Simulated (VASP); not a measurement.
## In2Ni3S2: energy above the fitted minimum against volume, fitted and tested on a withheld row

System: In2Ni3S2, 2 In, 3 Ni and 2 S in the cell, space group R-3m. From the study “A VASP study of In2Ni3S2 (r2SCAN): structure first, properties next”.

Method: Birch-Murnaghan fit, r2SCAN; plane waves and PAW (VASP 6.6.1). Spin-orbit coupling is left out, and with elements this heavy it would split and shift bands near the Fermi level. The k-sampling is coarse for a metal, so the Fermi level, moments, pressures and the shape of the cell carry errors. Only the typed magnetic starts were tried, so the magnetic ground state may differ and with it the other results. Modes at Γ alone can't show that the crystal is stable at other wave vectors. No search among competing phases was made, and a listed structure need not be the one stable at ambient conditions. All values are for a static lattice at zero temperature.

Computed values, one withheld:

| volume (Å³/atom) | energy above the fitted minimum (eV/atom) |
| --- | --- |
| 15.1 | 0.02579 |
| 15.421 | ? |
| 15.742 | 0.00309 |
| 16.064 | -0.00002 |
| 16.385 | 0.00159 |
| 16.706 | 0.00729 |
| 17.028 | 0.01626 |

**Question.** What energy above the fitted minimum should the row at volume = 15.421 Å³/atom hold? Fit a suitable law to the other rows.

**Law.** Energy against volume follows the Birch–Murnaghan form, which is a polynomial in the Eulerian strain: third order, a cubic in t = (V/16.064)^(−2/3) − 1. In symbols, E = c0 + c1 t + c2 t² + c3 t³, with energy above the fitted minimum in eV/atom.

**Fit.** Least squares on 6 rows gives c0 = 2.7027e-5, c1 = 0.0443449, c2 = 12.8889 and c3 = 13.849.

| volume (Å³/atom) | t | computed | fit | computed − fit |
| --- | --- | --- | --- | --- |
| 15.1 | 0.04212 | 0.02579 | 0.025796 | -0.000006 |
| 15.742 | 0.01359 | 0.00309 | 0.003045 | 0.000045 |
| 16.064 | 0 | -0.00002 | 0.000027 | -0.000047 |
| 16.385 | -0.013104 | 0.00159 | 0.001628 | -0.000038 |
| 16.706 | -0.025786 | 0.00729 | 0.007216 | 0.000074 |
| 17.028 | -0.038107 | 0.01626 | 0.016287 | -0.000027 |

The slope vanishes at t = -0.001725, so the minimum lies at V = 16.064 × (1 + t)^(−3/2) = 16.11 Å³/atom. There B = V d²E/dV² = (4/9)(1 + t)² (d²E/dt²) / V = 113 GPa.

Shape and fractional positions are held, so this modulus can lie above that of a cell free to relax.

**Prediction.** At volume = 15.421 Å³/atom, t = 0.027608, so the law predicts 0.011367 eV/atom. The computed value is 0.01150 eV/atom, 0.000133 above the prediction. The row lies between fitted rows, so this is an interpolation. The miss is 3 times the rms residual of the fit, 0.000044.

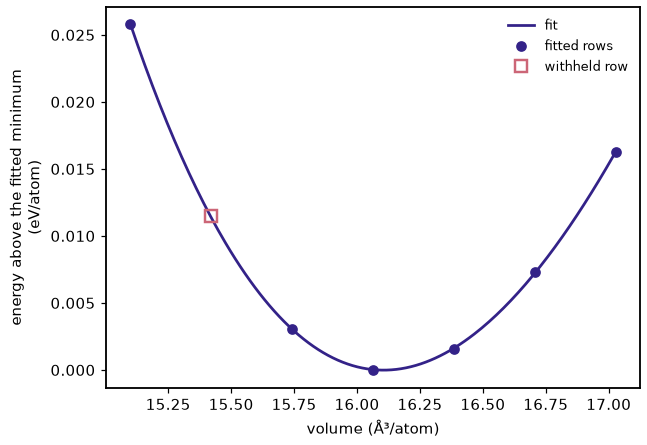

The rows, the fitted law and the withheld row.

Measured cost of this study's runs, whether or not they are used above (VASP, r2SCAN, spin-polarised, In2Ni3S2, 7 atoms, cutoff 400 eV), all on 4 MPI ranks of Intel Xeon 6975P-C (Granite Rapids), shared host:

| run | k-mesh | runs | wall time |
| --- | --- | --- | --- |
| cell relaxation | 5×5×5 | 1 | 3.2 min |
| SCF | 5×5×5 | 8 | 67 s to 1.9 min each |
| SCF and bands | 5×5×5 | 1 | 4.7 min |
| SCF and DOS | 8×8×8 | 1 | 4.5 min |
| finite displacements | 7×7×7 | 1 | 72 min |
| SCF and optical response | 8×8×8 | 1 | 9.5 min |

[Hosts, paths, dates, database ids (printed as entryN), source tags and the programs' standing remarks are cut or masked in the printed files.]

[A measured line is paired with the nearest computed mode of its activity, which favours agreement.]

[In band tables of VASP the shares of atoms and orbitals are scaled to a sum of 1 inside the atoms' spheres.]
